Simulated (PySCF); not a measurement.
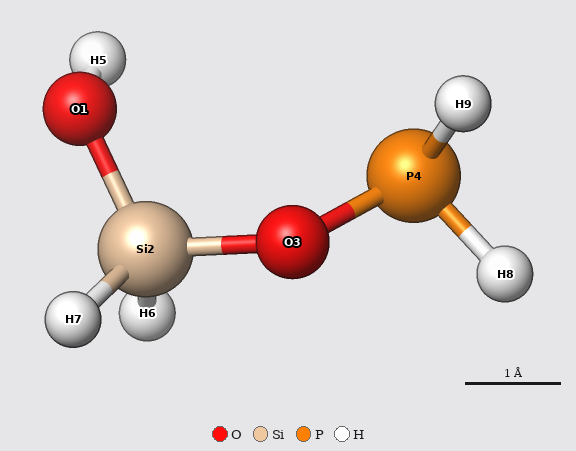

*The structure (ball-and-stick view, seen at a tilt; atoms are numbered from 1 in the order of the input).*

Bond lengths as drawn: H–O 0.96 Å, H–P 1.42 Å, H–Si 1.47 to 1.49 Å, O–P 1.65 Å and O–Si 1.64 to 1.65 Å.

# Run report: SiPH$_{5}$O$_{2}$, stability calculation

SiPH$_{5}$O$_{2}$, SMILES O[SiH2]OP, computed with revTPSS/6-31G**, RKS (PySCF 2.14.0).

The geometry comes from this level: PBE0-D4/def2-TZVP.

## Input file (input.py)
```python
from pyscf import gto, dft

system = gto.Mole()
system.atom = '''
O
Si 1 1.637187
O 2 1.647601 1 112.63239
P 3 1.646087 2 125.81202 1 -64.77696
H 1 0.958039 2 118.15097 3 82.24499
H 2 1.486075 1 109.79207 5 -38.67617
H 2 1.473489 6 113.28507 3 -117.13562
H 4 1.423741 3 98.68026 2 -134.00822
H 4 1.423658 8 92.17492 3 99.1196
'''
system.max_memory = 1860
system.symmetry = True
system.basis = '6-31g**'
system.verbose = 4
system.charge = 0
system.build()

ks = dft.RKS(system, xc='revtpss')
ks = ks.density_fit(auxbasis='def2-universal-jkfit')
ks.level_shift = 0.2
ks = ks.newton()
ks.kernel()

etot = ks.e_tot
print('Final energy', etot)
mo_i, mo_e, stable_i, stable_e = ks.stability(internal=True, external=True, return_status=True)
print('stable: internal', stable_i, 'external', stable_e)
```

Run on 1 thread of Intel Xeon @ 2.70GHz, 189 GiB of memory available, shared host.

Launch command:
```bash
OMP_NUM_THREADS=1 python input.py
```

## What the program printed
```
PySCF version 2.14.0

[INPUT] num. atoms = 9
[INPUT] num. electrons = 50
[INPUT] charge = 0
[INPUT] spin (= nelec alpha-beta = 2S) = 0
[INPUT] symmetry True subgroup None
[INPUT] Mole.unit = angstrom
[INPUT] Symbol           X                Y                Z      unit          X                Y                Z       unit  Magmom
[INPUT]  1 O      0.000000000000   0.000000000000   0.000000000000 AA    0.000000000000   0.000000000000   0.000000000000 Bohr   0.0
[INPUT]  2 Si     1.637187000000   0.000000000000   0.000000000000 AA    3.093835044698   0.000000000000   0.000000000000 Bohr   0.0
[INPUT]  3 O      2.271212142862   0.000000000000   1.520723897826 AA    4.291968920796   0.000000000000   2.873751677972 Bohr   0.0
[INPUT]  4 P      2.116812764383   1.207606501427   2.628627224477 AA    4.000196381668   2.282045553942   4.967385537838 Bohr   0.0
[INPUT]  5 H     -0.451999379801   0.836984545756   0.113983140621 AA   -0.854155036296   1.581671561973   0.215396918592 Bohr   0.0
[INPUT]  6 H      2.140383429999   1.199557482325  -0.718522167411 AA    4.044738484255   2.266835112266  -1.357810110835 Bohr   0.0
[INPUT]  7 H      2.065812687238  -1.269104035880  -0.613860570059 AA    3.903820203532  -2.398259051394  -1.160028356081 Bohr   0.0
[INPUT]  8 H      3.472095076013   1.279014077377   3.058916951243 AA    6.561308772116   2.416986315705   5.780515275639 Bohr   0.0
[INPUT]  9 H      1.744138873416   0.419852205504   3.754397823316 AA    3.295944793963   0.793405681197   7.094783648731 Bohr   0.0

nuclear repulsion = 233.152825557105
point group symmetry = C1
symmetry origin: [0. 0. 0.]
symmetry axis x: [1. 0. 0.]
symmetry axis y: [0. 1. 0.]
symmetry axis z: [0. 0. 1.]
num. orbitals of irrep A = 89
number of shells = 43
number of NR pGTOs = 191
number of NR cGTOs = 89
basis = 6-31g**
ecp = {}

******** <class 'pyscf.soscf.newton_ah.SecondOrderDFRKS'> ********
method = SecondOrderDFRKS
initial guess = minao
damping factor = 0
level_shift factor = 0.2
DIIS = <class 'pyscf.scf.diis.CDIIS'>
diis_start_cycle = 1
diis_space = 8
diis_damp = 0
SCF conv_tol = 1e-09
SCF conv_tol_grad = None
SCF max_cycles = 50
direct_scf = False
XC library pyscf.dft.libxc version 7.0.0
    S. Lehtola, C. Steigemann, M. J.T. Oliveira, and M. A.L. Marques.,  SoftwareX 7, 1–5 (2018)
XC functionals = revtpss
    J. P. Perdew, A. Ruzsinszky, G. I. Csonka, L. A. Constantin, and J. Sun.,  Phys. Rev. Lett. 103, 026403 (2009)
    J. P. Perdew, A. Ruzsinszky, G. I. Csonka, L. A. Constantin, and J. Sun.,  Phys. Rev. Lett. 106, 179902 (2011)
    J. P. Perdew, A. Ruzsinszky, G. I. Csonka, L. A. Constantin, and J. Sun.,  Phys. Rev. Lett. 103, 026403 (2009)
    J. P. Perdew, A. Ruzsinszky, G. I. Csonka, L. A. Constantin, and J. Sun.,  Phys. Rev. Lett. 106, 179902 (2011)
radial grids:
    Treutler-Ahlrichs [JCP 102, 346 (1995); DOI:10.1063/1.469408] (M4) radial grids

becke partition: Becke, JCP 88, 2547 (1988); DOI:10.1063/1.454033
pruning grids: <function nwchem_prune>
grids dens level: 3
symmetrized grids: True
atomic radii adjust function: <function treutler_atomic_radii_adjust>
small_rho_cutoff = 0
******** <class 'pyscf.df.df_jk.DFRKS'> Newton solver flags ********
SCF tol = 1e-09
conv_tol_grad = None
max. SCF cycles = 50
direct_scf = False
max_cycle_inner = 12
max_stepsize = 0.05
ah_start_tol = 1e+09
ah_level_shift = 0
ah_conv_tol = 1e-12
ah_lindep = 1e-14
ah_start_cycle = 1
ah_max_cycle = 40
ah_grad_trust_region = 2.5
kf_interval = 4
kf_trust_region = 5
canonicalization = True
Set conv_tol_grad to 3.16228e-05
Initial guess from minao.
tot grids = 115568
  HOMO = -0.277151842515774  LUMO = -0.0782105194204061  gap/eV = 5.41347
Initial guess E= -783.895727194279  |g|= 1.03795
macro= 0  E= -784.087348784937  delta_E= -0.191622  |g|= 0.122409  3 KF 9 JK
macro= 1  E= -784.095200143485  delta_E= -0.00785136  |g|= 0.017852  3 KF 9 JK
macro= 2  E= -784.09520481661  delta_E= -4.67313e-06  |g|= 0.000400642  2 KF 8 JK
macro= 3  E= -784.095204816601  delta_E= 8.98126e-12  |g|= 1.02043e-05  1 KF 2 JK
Canonicalize SCF orbitals
macro X = 4  E=-784.095204816601  |g|= 1.02043e-05  total 10 KF 33 JK
converged SCF energy = -784.095204816601
Final energy -784.095204816601
rhf_internal: lowest eigs of H = [2.55123244 2.56514883 2.58267993]
<class 'pyscf.soscf.newton_ah.SecondOrderDFRKS'> wavefunction is stable in the internal stability analysis

WARN: Not enough eigenvectors (len(x0)=1, nroots=3)

rhf_real2complex: lowest eigs of H = [0.79011185]
<class 'pyscf.soscf.newton_ah.SecondOrderDFRKS'> wavefunction is stable in the real -> complex stability analysis
rhf_external: lowest eigs of H = [0.13702789 0.16683033 0.22358294]
<class 'pyscf.soscf.newton_ah.SecondOrderDFRKS'> wavefunction is stable in the RHF/RKS -> UHF/UKS stability analysis
stable: internal True external True
```

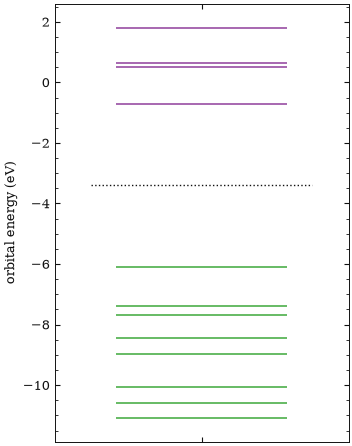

*Orbital energies near the frontier; the dotted line parts filled from empty levels, and levels within 0.02 eV of each other stand side by side.*

Highest filled −6.09 eV, lowest empty −0.71 eV, 5.38 eV apart.

## Results in brief

| quantity | value |
| --- | --- |
| outcome | converged |
| total energy | −784.095205 hartree |
| basis functions | 89 |
| SCF solution under orbital rotations | stable |
| HOMO | −6.09 eV |
| LUMO | −0.71 eV |
| dipole moment | 1.42 D |
| wall time | 8.2 min |
| peak memory | 0.63 GiB |

## Notes

Settings chosen away from the usual ones: tied set to false; shift set to 0.2; solver set to newton (from DIIS).
